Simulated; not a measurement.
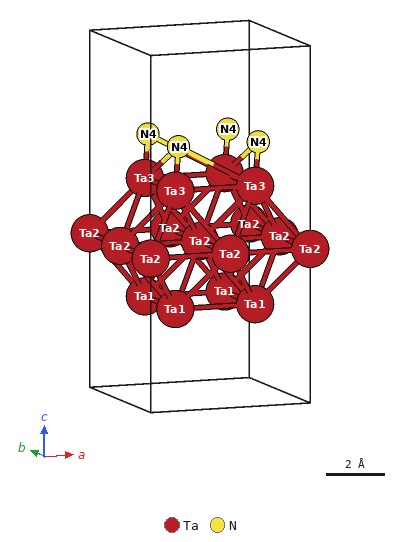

**Figure 1.** The structure (ball-and-stick view of the 2 × 2 repeat of the cell, with the vacuum cut short, seen slightly off an axis; atoms are numbered from 1 in the order of the input). An atom can appear more than once, as a periodic image.

Run report: Ta3N, single-point calculation

Ta3N (slab, 4 atoms in the cell), computed with DFT, PBEsol, plane waves, PAW, PAW set soft_1, no spin polarisation.

The structure derives from an entry of the Crystallography Open Database. Figures and captions count atoms from 1; the log counts them from 0 in places.

The input
```yaml
crystal:
  lattice:
    - [2.9524503654, 0.0, 0.0]
    - [0.0, 2.9524503654, 0.0]
    - [0.0, 0.0, 19.6446118226]
  atoms:
    - { symbol: Ta, position: [0.5, 0.5, 0.2036181746] }
    - { symbol: Ta, position: [0.0, 0.0, 0.3091146598] }
    - { symbol: Ta, position: [0.5, 0.5, 0.414597748] }
    - { symbol: "N", position: [0.6666666667, 0.8333333333, 0.4838935415] }
basis:
  xc_grid: 4
kpoints:
  mp_grid: { grid: [9, 9, 1] }
hamiltonian:
  xc: pbesol
  pseudopotentials: { kind: paw, paw: { folder: soft_1 } }
scf:
  occupations: { method: gaussian, width: 0.1 }
output:
  forces: true
  eigenvalues: true
efield:
  axis: 3
  dipole_correction: true
  ramp_width: 0.04
```

Run as:
```bash
dft run input.yaml --threads 1 --pin off --max-ram 3072MiB --backend cpu --events-out ev --progress --plain --runs-dir out
```

What the program printed
```
Warning: [file] the record states the generating functional pbe (its physics header spells it `PBE`), which answers neither for hamiltonian.xc's functional nor for the pbesol family's — results may be inconsistent (PPs are generated against a specific XC)
Warning: [file] the record states the generating functional pbe (its physics header spells it `PBE`), which answers neither for hamiltonian.xc's functional nor for the pbesol family's — results may be inconsistent (PPs are generated against a specific XC)
Engine: dft, x86_64-unknown-linux-gnu
Pseudopotentials: kind: paw
Pseudopotential: Ta, paw, valence charge 13, recommended cutoff 420 eV (normal), [file]
Pseudopotential: N, paw, valence charge 5, recommended cutoff 420 eV (normal), [file]
Functional definition: PBEsol
  exchange = pbesol_x
  correlation = pbesol_c
Crystal: 4 atoms, lattice volume = 171.241 Å³
Basis set: ecut = 420 eV, 3285 PW (Γ), exchange–correlation on 80×80×540 points (64 copies of the dense FFT grid, shifted against one another)
Bands: 27, of which v1, the nominal top of the filled ones, is band 22 counted from 1 (21 counted from 0)
Symmetry: 1 space group operations
Space group: P1 (ITA 1), of the structure as read, at distance tolerance 5.6e-5 Å
k-points: 41 of 81 (time reversal used)
Non-local potential: Ta, projectors of the file, l = 0: 3, l = 1: 2, l = 2: 2, l = 3: 1
Non-local potential: N, projectors of the file, l = 0: 2, l = 1: 2, l = 2: 1
PAW form: soft (Blöchl's): semilocal exchange-correlation on the pseudo side does not see the compensation charge
PAW frozen core: Ta, regenerated for the run's functional, and the local potential with it (the file was generated under x = pbe(κ = 0.804, μ = 0.2195149727645171), c = pbe(β = 0.06672455060314922))
PAW frozen core: N, regenerated for the run's functional, and the local potential with it (the file was generated under x = pbe(κ = 0.804, μ = 0.2195149727645171), c = pbe(β = 0.06672455060314922))
PAW one-centre angular grid: Ta, 590 points (default); XC on 64 Gauss nodes
PAW one-centre angular grid: N, 110 points (default); XC on 64 Gauss nodes
Initial density: superposition of atomic densities (neutral atoms: chi_scale 0, normalization atom)
Initial wavefunctions: pseudopotential atomic-orbital guess
Functional: x = pbesol(κ = 0.804, μ = 0.12345679012345678), c = pbesol(β = 0.046)
SCF iter   1: F=—  HF=-29800.907710 eV  |F-HF|=—  |Δ(HF+E_count)|=         —  Δρ=7.53e-2  dr2=5.65e1  ethr=3.10e-3  p=0.000 e·Å  D=2.63e-6 V/Å  ΔV_dip=-0.00 eV  dr2_dipole=2.47e1  V_vac-E_F(+/−)=7.43/7.43 eV  ⟨swp⟩=8.1  Hψ=5992  notcnv=0
efield: sawtooth ramp at fractional position 0.8238 (placed from the atoms, in the widest stretch of the axis that holds none; the zero of the levels goes with the place), width 0.0400; the density the first Hamiltonian is built on has a dipole p = 0.000 e·Å; the dipole correction subtracts the counter field D = 2.63e-6 V/Å, which shifts the + side's vacuum level by -0.00 eV against the − side's; the planar-averaged density in the ramp window peaks in size at 5.2e-6 e/Å³
preconditioner: auto → LDOS  [metal: Δε(μ)=0.061 eV  Ē_g=5.946 eV  σ=0.100 eV  W_gap=0.33  n_scr=24 (ndim 8)  ℏωp=12.7 eV  f_vac=0.538  D(μ)=2.79/eV (n_scr^D=10)  β→1.0]
SCF iter   2: F=—  HF=-29801.504632 eV  |F-HF|=—  |Δ(HF+E_count)|=   5.97e-1  Δρ=9.14e-2  dr2=1.28e2  ethr=3.10e-3  p=-0.392 e·Å  D=-4.14e-1 V/Å  ΔV_dip=8.14 eV  dr2_dipole=7.20e1  V_vac-E_F(+/−)=8.22/0.08 eV  ⟨swp⟩=6.1  Hψ=4021  notcnv=0  defer=11  recentre
SCF iter   3: F=—  HF=-29797.501944 eV  |F-HF|=—  |Δ(HF+E_count)|=    4.00e0  Δρ=2.87e-2  dr2=8.15e0  ethr=3.10e-3  p=-0.101 e·Å  D=-1.07e-1 V/Å  ΔV_dip=2.10 eV  dr2_dipole=3.92e0  V_vac-E_F(+/−)=7.34/5.25 eV  ⟨swp⟩=5.2  Hψ=3361  notcnv=0  defer=7
SCF iter   4: F=—  HF=-29797.023792 eV  |F-HF|=—  |Δ(HF+E_count)|=   4.78e-1  Δρ=4.83e-3  dr2=9.63e-2  ethr=3.10e-3  p=-0.146 e·Å  D=-1.55e-1 V/Å  ΔV_dip=3.04 eV  dr2_dipole=5.62e-3  V_vac-E_F(+/−)=7.51/4.48 eV  ⟨swp⟩=2.9  Hψ=1930  notcnv=0  defer=7
SCF iter   5: F=—  HF=-29797.020581 eV  |F-HF|=—  |Δ(HF+E_count)|=   3.21e-3  Δρ=1.80e-3  dr2=2.24e-2  ethr=2.19e-4  p=-0.144 e·Å  D=-1.52e-1 V/Å  ΔV_dip=2.98 eV  dr2_dipole=1.24e-2  V_vac-E_F(+/−)=7.52/4.54 eV  ⟨swp⟩=2.5  Hψ=1847  notcnv=0  defer=6
SCF iter   6: F=—  HF=-29797.020110 eV  |F-HF|=—  |Δ(HF+E_count)|=   4.72e-4  Δρ=5.67e-4  dr2=4.62e-3  ethr=5.09e-5  p=-0.139 e·Å  D=-1.47e-1 V/Å  ΔV_dip=2.88 eV  dr2_dipole=2.70e-3  V_vac-E_F(+/−)=7.49/4.61 eV  ⟨swp⟩=1.0  Hψ=1112  notcnv=0  defer=6
SCF iter   7: F=—  HF=-29797.019912 eV  |F-HF|=—  |Δ(HF+E_count)|=   1.98e-4  Δρ=1.66e-4  dr2=2.32e-4  ethr=1.05e-5  p=-0.135 e·Å  D=-1.43e-1 V/Å  ΔV_dip=2.81 eV  dr2_dipole=1.44e-4  V_vac-E_F(+/−)=7.48/4.68 eV  ⟨swp⟩=1.9  Hψ=1260  notcnv=0  defer=6
SCF iter   8: F=—  HF=-29797.019916 eV  |F-HF|=—  |Δ(HF+E_count)|=   3.37e-6  Δρ=4.01e-5  dr2=1.55e-5  ethr=5.26e-7  p=-0.134 e·Å  D=-1.42e-1 V/Å  ΔV_dip=2.79 eV  dr2_dipole=9.09e-6  V_vac-E_F(+/−)=7.48/4.70 eV  ⟨swp⟩=2.0  Hψ=1469  notcnv=0  defer=6
SCF iter   9: F=—  HF=-29797.019912 eV  |F-HF|=—  |Δ(HF+E_count)|=   3.90e-6  Δρ=2.79e-5  dr2=5.85e-6  ethr=3.53e-8  p=-0.134 e·Å  D=-1.41e-1 V/Å  ΔV_dip=2.78 eV  dr2_dipole=2.88e-6  V_vac-E_F(+/−)=7.48/4.70 eV  ⟨swp⟩=2.4  Hψ=1678  notcnv=0  defer=6
SCF iter  10: F=—  HF=-29797.019912 eV  |F-HF|=—  |Δ(HF+E_count)|=   2.91e-8  Δρ=4.98e-6  dr2=1.15e-7  ethr=1.33e-8  p=-0.134 e·Å  D=-1.41e-1 V/Å  ΔV_dip=2.78 eV  dr2_dipole=5.90e-8  V_vac-E_F(+/−)=7.48/4.71 eV  ⟨swp⟩=1.6  Hψ=1178  notcnv=0  defer=6
SCF iter  11: F=-29797.019912 eV  HF=-29797.019912 eV  |F-HF|=3.62e-9  |Δ(HF+E_count)|=   4.92e-8  Δρ=2.25e-6  dr2=1.20e-8  ethr=2.27e-10  p=-0.134 e·Å  D=-1.41e-1 V/Å  ΔV_dip=2.77 eV  dr2_dipole=1.10e-10  V_vac-E_F(+/−)=7.48/4.71 eV  ⟨swp⟩=10.7  Hψ=6243  notcnv=0
SCF 1 converged in 11 iterations: F = -29797.019912 eV  dr2 = 1.20e-8
  greatest PAW one-centre occupation: 0.999 electrons in one spin orbital (limit 2), on the Ta atom at site 1 (counted from 0), in its partial waves of l = 0
```

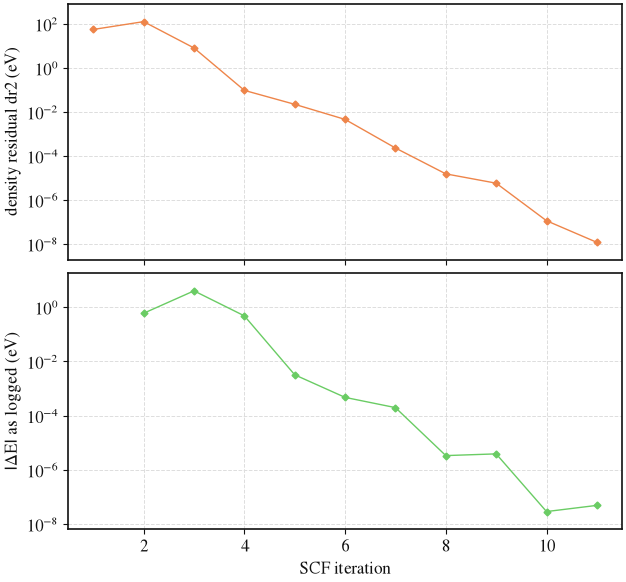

**Figure 2.** Convergence of the self-consistent field: density residual dr2 and size of the energy change against the SCF iteration. The residual comes down, with one marked jump up, by a factor of about 2.5, at step 2.

```
SCF converged after 11 iterations
Free energy (F): -29797.019912 eV
Harris-Foulkes:  -29797.019912 eV  (|F-HF|=3.62e-9)
Internal energy: -29796.999293 eV  (E = F + TS)
E sigma→0 (E₀):  -29797.009602 eV
Entropy (-TS):   -0.020619 eV (-5.155 meV/atom)
Fermi energy:    2.418900 eV
Dipole field:    D = -0.141234 V/Å  (p = -0.133655 e·Å, saw-weighted, corrected)
Work function:   Φ+ = 7.4819 eV   Φ− = 4.7075 eV
Levels:          The Fermi level and band energies are counted from a zero that moves with the ramp; work functions are not
--- Per-component energies (eV) ---
  E_band       = -983.489660
  E_kinetic    = 1299.917025
  E_local      = -29837.048870  (includes V_loc(G=0)·N_el)
  E_nonlocal   = 11.401539
  E_hartree    = 14323.416194
  E_xc         = -1010.298785
  E_vxc        = -768.566399  (∫ρ·V_xc dr)
  E_paw        = -24666.379592  (= ΣΔE_a)
  E_vpaw       = -334.246714  (= ΣTr[D̂ρ^β])
  E_aug_tail   = 0.001088  (compensation charges beyond the density's cutoff)
  E_efield     = 0.009438  (sawtooth field / dipole correction)
  E_vefield    = -1.785906  (∫n·V_field dr)
  E_ewald      = 10081.313432
  E_core_change = 0.669237  (= ΣΔE_core)
  E_smearing   = -0.020619  (= −TS)
  E_closure    = 0.000000  (closes the sum)
  Σ components = -29797.019912   (vs F -29797.019912, Δ=0.00e0)
--- Forces (eV/Å), atoms counted from 1 ---
  atom   1  Ta     0.07527964     0.00188147     0.40522447
  atom   2  Ta    -0.01941980     0.01369025    -1.77827934
  atom   3  Ta    -0.77430549    -2.35178521     1.37547691
  atom   4  N      0.71847205     2.33621031    -0.00243219
  max |Σ_I F_I| component: 2.64e-5 eV/Å
--- Band table (eV; the first three rows and the last of 41) ---
  k-point 0: bands = ["-65.6290", "-65.1856", "-64.8110", "-32.3174", "-31.8325", "-31.7919", "-31.7839", "-31.4456", "-31.4031", "-31.3507", "-31.1647", "-31.0889", "-10.6654", "-4.8412", "-2.6620", "-2.2885", "-1.2170", "-0.2574", "0.4368", "1.4485", "1.6278", "2.4099", "3.2912", "3.5128", "4.1622", "4.2758", "5.4997"]
  k-point 1: bands = ["-65.6248", "-65.1816", "-64.8072", "-32.3034", "-31.9191", "-31.7827", "-31.7733", "-31.5268", "-31.4063", "-31.3519", "-31.1974", "-31.1007", "-10.5822", "-4.5673", "-2.4363", "-2.0112", "-1.0551", "-0.1792", "0.3168", "1.5614", "1.6205", "2.4230", "3.0265", "3.4674", "3.7963", "4.2532", "5.0908"]
  k-point 2: bands = ["-65.6141", "-65.1712", "-64.7974", "-32.2792", "-32.0993", "-31.8210", "-31.7510", "-31.6809", "-31.4460", "-31.3844", "-31.2462", "-31.1046", "-10.3933", "-3.8558", "-2.0174", "-1.4066", "-0.7668", "0.0826", "0.5366", "1.4782", "1.6150", "2.2367", "2.7569", "3.4375", "3.6970", "3.9894", "4.3122"]
  k-point 40: bands = ["-65.5901", "-65.1477", "-64.7762", "-32.3973", "-32.3032", "-31.9316", "-31.8907", "-31.7721", "-31.4864", "-31.4146", "-31.3729", "-31.1930", "-9.9773", "-2.0240", "-1.6388", "-1.1353", "-0.5539", "0.0046", "1.0209", "1.1059", "1.7557", "2.0802", "2.4172", "3.1125", "3.4082", "4.4655", "4.6198"]
```

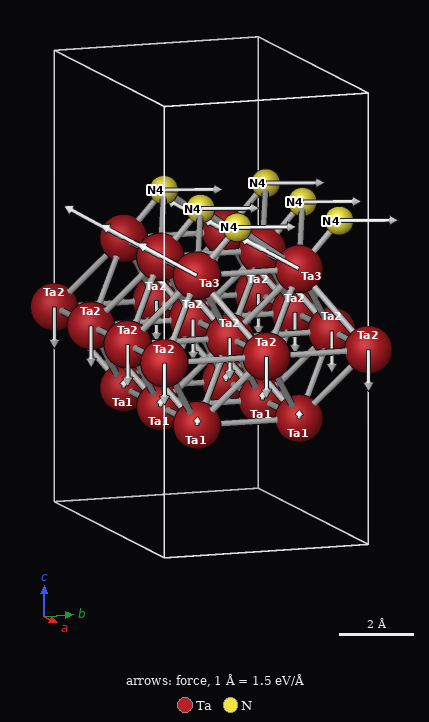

**Figure 3.** Forces on the atoms as white arrows (ball-and-stick view of the 3 × 2 repeat of the cell, with the vacuum cut short, seen slightly off an axis; atoms are numbered from 1 in the order of the input). The largest act on Ta3 (2.83 eV/Å); N4 (2.44 eV/Å); Ta2 (1.78 eV/Å). The geometry is not a stationary point of this energy.

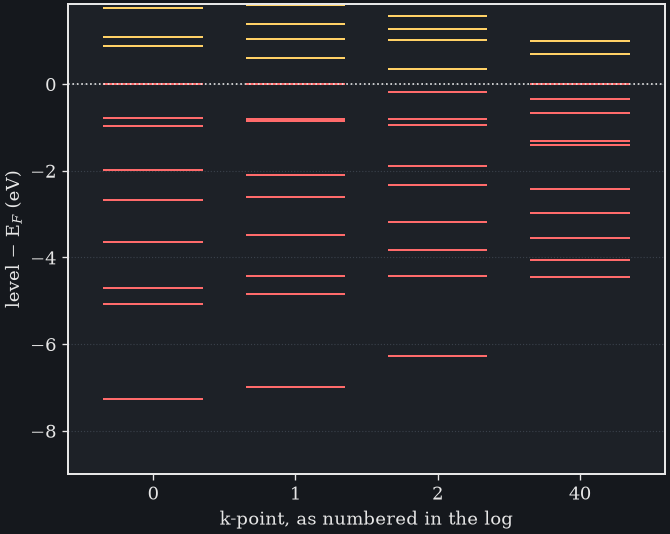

**Figure 4.** Kohn–Sham levels near the Fermi level (dotted) at the few k-points that the log prints; levels within 0.02 eV of each other stand side by side. The system is metallic on the full mesh.

Key numbers

| quantity | value |
| --- | --- |
| outcome | converged |
| electrons treated | 44 |
| free energy | −29797.0199 eV |
| Fermi energy | 2.419 eV |
| gap on the k-point mesh | none (metallic) |
| largest force (length of the vector) | 2.832 eV/Å |
| hardware | 1 thread of Intel Xeon (Sapphire Rapids), 32 GiB of memory available, shared host |
| wall time | 16 s |
| peak memory | 0.57 GiB |

Remarks

Settings chosen away from the usual ones: basis.xc_grid set to 4; basis.ecutwfc removed. Warnings of the run: the PAW datasets were made with another functional. Spin–orbit coupling is left out, which matters for Ta.
